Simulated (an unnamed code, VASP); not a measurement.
# Cross-check of SrNi2As2 between VASP and the unnamed code, part 2 of 3

Wanted: the spread between two codes on one cell, functional and k mesh.

VASP 6.6.1 and the unnamed code.

So far. Step 2 (unnamed code: single point, LDA): The run ends at a pressure of -5.37 GPa, with forces up to 0.18 eV/Å.

## Step 3: VASP: single point, LDA

Level of this step: LDA, spin-polarised from an antiferromagnetic start; plane waves and PAW (Sr_sv, Ni, As) (VASP).

The same cell, functional (in two slightly different forms), mesh and smearing now go to VASP, with its own data sets and cutoff.

Lines of VASP's logs that name or quote its potential files are left out.

INCAR

```
SYSTEM = SrNi2As2
PREC = Accurate
ENCUT = 400
EDIFF = 1E-06
NELM = 100
ISMEAR = -1
SIGMA = 0.05
LREAL = .FALSE.
ALGO = Normal
GGA = CA
NBANDS = 55
ISPIN = 2
MAGMOM = 0 0 1 -1 1 -1 0 0 0 0
LASPH = .TRUE.
LMAXMIX = 4
LORBIT = 11
LWAVE = .FALSE.
LCHARG = .FALSE.
KPAR = 8
ISIF = 2
```

POSCAR

```
SrNi2As2
1.0
   -4.0732554650      4.0732554650     10.9912001768
    0.0000000000      0.0000000000     10.9912001768
    0.0000000000      4.0732554650      0.0000000000
Sr Ni As
2 4 4
Direct
    0.0000000000      0.0000000000      0.0000000000
    0.5000000000      0.0000000000      0.0000000000
    0.0000000000      0.2500000000      0.5000000000
    0.5000000000      0.2500000000      0.5000000000
    0.5000000000      0.7500000000      0.5000000000
    0.0000000000      0.7500000000      0.5000000000
    0.0000000000      0.6452732300      0.0000000000
    0.5000000000      0.6452732300      0.0000000000
    0.0000000000      0.3547267700      0.0000000000
    0.5000000000      0.3547267700      0.0000000000
```

KPOINTS

```
Automatic mesh
0
Gamma
8 8 8
0 0 0
```

PAW data sets: Sr_sv, Ni and As (PBE family, release 64).

Command:

```sh
$ mpirun -np 8 vasp_std
```

Numbers of over 12 decimals in the logs are rounded to 6 here.

Log:

```text
[banner, memory and clock lines left out]
running    8 mpi-ranks, on    1 nodes
 distrk:  each k-point on    1 cores,    8 groups
 distr:  one band on    1 cores,    1 groups

 POSCAR found type information on POSCAR SrNiAs
 POSCAR found :  3 types and      10 ions
|                                                                             |
|           W    W    AA    RRRRR   N    N  II  N    N   GGGG   !!!           |
|           W    W   A  A   R    R  NN   N  II  NN   N  G    G  !!!           |
|           W    W  A    A  R    R  N N  N  II  N N  N  G       !!!           |
|           W WW W  AAAAAA  RRRRR   N  N N  II  N  N N  G  GGG   !            |
|           WW  WW  A    A  R   R   N   NN  II  N   NN  G    G                |
|           W    W  A    A  R    R  N    N  II  N    N   GGGG   !!!           |
|                                                                             |
|     For optimal performance we recommend to set                             |
|       NCORE = 2 up to number-of-cores-per-socket                            |
|     NCORE specifies how many cores store one orbital (NPAR=cpu/NCORE).      |
|     This setting can greatly improve the performance of VASP for DFT.       |
|     The default, NCORE=1 might be grossly inefficient on modern             |
|     multi-core architectures or massively parallel machines. Do your        |
|     Unfortunately you need to use the default for GW and RPA                |
|     calculations (for HF NCORE is supported but not extensively tested      |
|     yet).                                                                   |
|                                                                             |

|                                                                             |
|               ----> ADVICE to this user running VASP <----                  |
|                                                                             |
|     You enforced a specific xc type in the INCAR file but a different       |
|     [... a line on the potential file left out ...]
|     I HOPE YOU KNOW WHAT YOU ARE DOING!                                     |
|                                                                             |

 LDA part: xc-table for (Slater(with rela. corr.)+CA(PZ))
 , standard interpolation
 POSCAR, INCAR and KPOINTS ok, starting setup
 FFT: planning ... GRIDC
 FFT: planning ... GRID_SOFT
 FFT: planning ... GRID
 WAVECAR not read
 entering main loop
       N       E                     dE             d eps       ncg     rms          rms(c)
DAV:   1     0.599567535411E+03    0.59957E+03   -0.28671E+04 16500   0.126E+03
DAV:   2     0.890819120010E+00   -0.59868E+03   -0.56846E+03 16752   0.336E+02
DAV:   3    -0.605719749898E+02   -0.61463E+02   -0.58668E+02 19091   0.121E+02
DAV:   4    -0.647312435020E+02   -0.41593E+01   -0.41072E+01 26297   0.246E+01
DAV:   5    -0.649288062052E+02   -0.19756E+00   -0.19718E+00 25511   0.486E+00    0.406E+01
DAV:   6    -0.828129754055E+02   -0.17884E+02   -0.17984E+02 22155   0.138E+02    0.474E+01
DAV:   7    -0.589608815938E+02    0.23852E+02   -0.57861E+01 21192   0.893E+01    0.115E+01
DAV:   8    -0.600478542216E+02   -0.10870E+01   -0.18181E+01 24307   0.348E+01    0.138E+01
DAV:   9    -0.589365709377E+02    0.11113E+01   -0.55600E+00 23382   0.228E+01    0.497E+00
DAV:  10    -0.590356736054E+02   -0.99103E-01   -0.28244E-01 20810   0.281E+00    0.360E+00
DAV:  11    -0.590639720588E+02   -0.28298E-01   -0.46659E-02 23487   0.197E+00    0.246E+00
DAV:  12    -0.590772158953E+02   -0.13244E-01   -0.15179E-02 23401   0.938E-01    0.143E+00
DAV:  13    -0.590739513834E+02    0.32645E-02   -0.37147E-03 23674   0.547E-01    0.717E-01
DAV:  14    -0.590716962877E+02    0.22551E-02   -0.38637E-03 24577   0.648E-01    0.244E-01
DAV:  15    -0.590715759201E+02    0.12037E-03   -0.12095E-03 26391   0.198E-01    0.134E-01
DAV:  16    -0.590715638859E+02    0.12034E-04   -0.10351E-04 27200   0.710E-02    0.704E-02
DAV:  17    -0.590715705070E+02   -0.66210E-05   -0.26495E-05 24591   0.470E-02    0.354E-02
DAV:  18    -0.590715636670E+02    0.68400E-05   -0.22390E-05 22148   0.523E-02    0.172E-02
DAV:  19    -0.590715640039E+02   -0.33693E-06   -0.24660E-06 15051   0.902E-03
   1 F= -.59071564E+02 E0= -.59047752E+02  d E =-.476237E-01  mag=     0.0000
```

Hardware: 8 MPI ranks of Intel Xeon 6975P-C (Granite Rapids), shared host.

Parts of OUTCAR (step 3):

```text
ion  position               nearest neighbor table
   1  0.000  0.000  0.000-   8 3.29   8 3.29  10 3.29  10 3.29   8 3.29   8 3.29  10 3.29  10 3.29
                             4 3.42   3 3.42   5 3.42   5 3.42   6 3.42   6 3.42   4 3.42   3 3.42
   2  0.500  0.000  0.000-   7 3.29   7 3.29   9 3.29   9 3.29   7 3.29   7 3.29   9 3.29   9 3.29
                             3 3.42   4 3.42   5 3.42   6 3.42   6 3.42   5 3.42   3 3.42   4 3.42
   3  0.000  0.250  0.500-   9 2.34   9 2.34   8 2.34   8 2.34   5 2.88   5 2.88   5 2.88   5 2.88
                             2 3.42   1 3.42   2 3.42   1 3.42
   4  0.500  0.250  0.500-  10 2.34  10 2.34   7 2.34   7 2.34   6 2.88   6 2.88   6 2.88   6 2.88
                             1 3.42   1 3.42   2 3.42   2 3.42
   5  0.500  0.750  0.500-   8 2.34   8 2.34   9 2.34   9 2.34   3 2.88   3 2.88   3 2.88   3 2.88
                             2 3.42   1 3.42   1 3.42   2 3.42
   6  0.000  0.750  0.500-   7 2.34   7 2.34  10 2.34  10 2.34   4 2.88   4 2.88   4 2.88   4 2.88
                             1 3.42   2 3.42   2 3.42   1 3.42
   7  0.000  0.645  0.000-   6 2.34   4 2.34   6 2.34   4 2.34   2 3.29   2 3.29   2 3.29   2 3.29
                             1 3.90
   8  0.500  0.645  0.000-   5 2.34   3 2.34   5 2.34   3 2.34   1 3.29   1 3.29   1 3.29   1 3.29
                             2 3.90
   9  0.000  0.355  0.000-   3 2.34   3 2.34   5 2.34   5 2.34   2 3.29   2 3.29   2 3.29   2 3.29
                             1 3.90
  10  0.500  0.355  0.000-   4 2.34   4 2.34   6 2.34   6 2.34   1 3.29   1 3.29   1 3.29   1 3.29
                             2 3.90

  LATTYP: Found a simple tetragonal cell.
 ALAT       =     4.0732554650
 C/A-ratio  =     2.6983822329

 Subroutine GETGRP returns: Found 16 space group operations
 (whereof 16 operations were pure point group operations)

The static configuration has the point symmetry D_4h.

 Found     75 irreducible k-points:

   k-points           NKPTS =     75   k-points in BZ     NKDIM =     75   number of bands    NBANDS=     55

   dimension x,y,z NGX =    84 NGY =   72 NGZ =   28
   dimension x,y,z NGXF=   168 NGYF=  144 NGZF=   56

   ENCUT  =  400.0 eV  29.40 Ry    5.42 a.u.  20.24 17.92  6.64*2*pi/ulx,y,z

   NELECT =      80.0000    total number of electrons

 k-points in reciprocal lattice and weights: Automatic mesh
   0.00000000  0.00000000  0.00000000       0.002
   0.12500000  0.00000000  0.00000000       0.008
   0.25000000  0.00000000  0.00000000       0.008
   0.37500000  0.00000000  0.00000000       0.008
   0.50000000  0.00000000  0.00000000       0.004
   0.00000000  0.12500000  0.00000000       0.016
   0.12500000  0.12500000  0.00000000       0.004
   0.37500000  0.12500000  0.00000000       0.016
   0.50000000  0.12500000  0.00000000       0.016
[...]
0.37500000  0.37500000  0.50000000       0.004
   0.50000000  0.50000000  0.50000000       0.002

 average (electrostatic) potential at core
       1 -34.9825       2 -34.9825       3 -84.9986       4 -84.9986       5 -84.9986
       6 -84.9986       7 -48.4620       8 -48.4620       9 -48.4620      10 -48.4620

 E-fermi :   5.7603

 spin component 1
 k-point     1 :       0.0000    0.0000    0.0000
  band No.  band energies     occupation
    ...
     34       4.6313      1.00000
     35       4.6313      1.00000
     36       4.8437      1.00000
     37       4.8440      1.00000
     38       5.6099      0.95293
     39       5.7752      0.42587
     40       6.5334      0.00000
     41       6.7584      0.00000
     42       7.1988      0.00000
     43       7.1988      0.00000
    ...

 k-point     2 :       0.1250    0.0000    0.0000
  band No.  band energies     occupation
    ...
     34       4.3598      1.00000
     35       4.4435      1.00000
     36       5.0412      1.00000
     37       5.0769      1.00000
     38       5.5327      0.98956
     39       5.9007      0.05687
     40       5.9943      0.00919
     41       7.0002      0.00000
     42       7.0759      0.00000
     43       7.3471      0.00000
    ...

 k-point     3 :       0.2500    0.0000    0.0000
  band No.  band energies     occupation
    ...
     35       4.2149      1.00000
     36       5.2525      0.99996
     37       5.3970      0.99930
     38       5.4123      0.99905
     39       5.4498      0.99800
     40       6.0819      0.00161
     41       6.5901      0.00000
     42       7.0897      0.00000
     43       7.5073      0.00000
     44       7.5691      0.00000
    ...

 k-point     4 :       0.3750    0.0000    0.0000
  band No.  band energies     occupation
    ...
     34       4.0733      1.00000
     35       4.2337      1.00000
     36       4.8417      1.00000
     37       5.2462      0.99997
     38       5.6699      0.85905
     39       5.8363      0.17941
     40       6.0009      0.00806
     41       6.2022      0.00014
     42       7.1993      0.00000
     43       7.2469      0.00000
    ...

 k-point     5 :       0.5000    0.0000    0.0000
  band No.  band energies     occupation
    ...
     34       3.9338      1.00000
     35       4.4709      1.00000
     36       4.4709      1.00000
     37       5.4215      0.99886
     38       5.4215      0.99886
     39       5.9099      0.04777
     40       5.9099      0.04777
     41       6.6477      0.00000
     42       6.6477      0.00000
     43       7.4804      0.00000
    ...

 k-point     6 :       0.0000    0.1250    0.0000
  band No.  band energies     occupation
    ...
     34       4.3667      1.00000
     35       4.4405      1.00000
     36       5.0422      1.00000
     37       5.0752      1.00000
     38       5.2899      0.99992
     39       6.0238      0.00511
     40       6.1899      0.00019
     41       7.0115      0.00000
     42       7.0197      0.00000
     43       7.3934      0.00000
    ...

  Total       -5.5779617     -5.5779617     -5.8434078      0.0000000      0.0000000      0.0000000
  in kB      -49.0069524    -49.0069524    -51.3391133      0.0000000      0.0000000      0.0000000
  external PRESSURE =     -49.7843394 kB  Pullay stress =       0.0000000 kB

  energy-cutoff  :      400.00
  volume of cell :      182.36
      direct lattice vectors                 reciprocal lattice vectors
    -4.073255465  4.073255465 10.991200177    -0.245503875  0.000000000  0.000000000
     0.000000000  0.000000000 10.991200177     0.245503875  0.000000000  0.090981875
     0.000000000  4.073255465  0.000000000     0.245503875  0.245503875  0.000000000

 POSITION                                       TOTAL-FORCE (eV/Angst)
 -----------------------------------------------------------------------------------
      0.00000      0.00000      0.00000         0.000000      0.000000     -0.000000
     -2.03663      2.03663      5.49560         0.000000      0.000000     -0.000000
      0.00000      2.03663      2.74780        -0.000000      0.000000     -0.000000
     -2.03663      4.07326      8.24340         0.000000     -0.000000     -0.000000
     -2.03663      4.07326     13.73900         0.000000     -0.000000     -0.000000
      0.00000      2.03663      8.24340         0.000000     -0.000000     -0.000000
      0.00000      0.00000      7.09233        -0.000000      0.000000      0.111654
     -2.03663      2.03663     12.58793        -0.000000      0.000000      0.111654
      0.00000      0.00000      3.89887         0.000000     -0.000000     -0.111654
     -2.03663      2.03663      9.39447         0.000000      0.000000     -0.111654
 -----------------------------------------------------------------------------------
    total drift:                               -0.000000      0.000000     -0.000000

  FREE ENERGIE OF THE ION-ELECTRON SYSTEM (eV)
  ---------------------------------------------------
  free  energy   TOTEN  =       -59.0715640039 eV

  energy  without entropy=      -59.0239403045  energy(sigma->0) =      -59.04775215

 total charge
# of ion       s       p       d       tot
------------------------------------------
    1        2.005   5.713   0.246   7.964
    2        2.005   5.713   0.246   7.964
    3        0.457   0.485   8.477   9.419
    4        0.457   0.485   8.477   9.419
    5        0.457   0.485   8.477   9.419
    6        0.457   0.485   8.477   9.419
    7        1.227   1.529   0.070   2.827
    8        1.227   1.529   0.070   2.827
    9        1.227   1.529   0.070   2.827
   10        1.227   1.529   0.070   2.827
--------------------------------------------------
tot         10.745  19.483  34.683  64.911

 magnetization (x)
# of ion       s       p       d       tot
------------------------------------------
    1        0.000   0.000   0.000   0.000
    2        0.000   0.000   0.000   0.000
    3       -0.000  -0.000  -0.000  -0.000
    4        0.000   0.000   0.000   0.000
    5       -0.000  -0.000  -0.000  -0.000
    6        0.000   0.000   0.000   0.000
    7       -0.000   0.000  -0.000  -0.000
    8        0.000  -0.000   0.000   0.000
    9        0.000  -0.000   0.000   0.000
   10       -0.000   0.000  -0.000  -0.000
--------------------------------------------------
tot          0.000   0.000   0.000   0.000

[... 1 further part left out ...]
```

The run ends at a pressure of -4.98 GPa, with forces up to 0.11 eV/Å.

## Step 4: Comparison

Known differences besides the PAW data sets themselves: the two LDA forms differ slightly; the data sets hold 152 valence electrons in the unnamed code (default PAW (the set named soft_2) files) and 80 in VASP; the cutoff is 420 eV in the unnamed code and 400 eV in VASP; the unnamed code makes its cores anew for this functional, VASP keeps those of its PBE data sets. Total energies have different zeros and are not compared.

Both answers:

```tsv
quantity	unnamed code	VASP	difference
pressure (GPa)	-5.37	-4.98	-0.40
```

Forces (eV/Å; atoms numbered as in POSCAR):

```tsv
atom	unnamed code x, y, z	VASP x, y, z
Sr1	0.000, 0.000, 0.000	0.000, 0.000, 0.000
Sr2	0.000, 0.000, 0.000	0.000, 0.000, 0.000
Ni3	0.000, 0.000, 0.000	0.000, 0.000, 0.000
Ni4	0.000, 0.000, 0.000	0.000, 0.000, 0.000
Ni5	0.000, 0.000, 0.000	0.000, 0.000, 0.000
Ni6	0.000, 0.000, 0.000	0.000, 0.000, 0.000
As7	0.000, 0.000, 0.177	0.000, 0.000, 0.112
As8	0.000, 0.000, 0.177	0.000, 0.000, 0.112
As9	0.000, 0.000, -0.177	0.000, 0.000, -0.112
As10	0.000, 0.000, -0.177	0.000, 0.000, -0.112
```

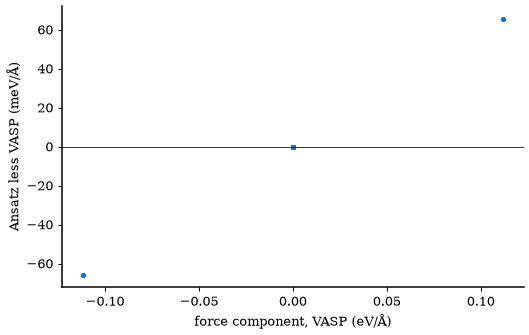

Difference of the force components against their size.

The forces differ by 24 meV/Å r.m.s., which is 58.8 % of the r.m.s. force of 0.04 eV/Å (both taken over all components).

## Step 5: What moves the difference

The difference is large enough to ask for its cause, so further runs change the set-up of one program at a time, as the table lists.

```tsv
run	r.m.s. force difference (meV/Å)
as above	24
cores kept as stored, as VASP does, whose cores stay as stored	22
norm-conserving potentials (cutoff 1333 eV)	19
```

Wall times of the further runs, in the table's order: the unnamed code 2.3 min and the unnamed code 4.3 min, on 4 threads of Arm Neoverse V1, shared host.

(Part 2 of 3 ends here.)

[Lines on the potential files, build, host, timing and source positions are cut from VASP's logs without a mark.]

[Logs are printed without paths, hosts, clocks, repeated set-up lines and the standing remarks that a program may print on its own settings, such as how far it seeks lower states.]

[Hosts, paths, dates, database ids (printed as entryN), source tags and the programs' standing remarks are cut or masked in the printed files.]
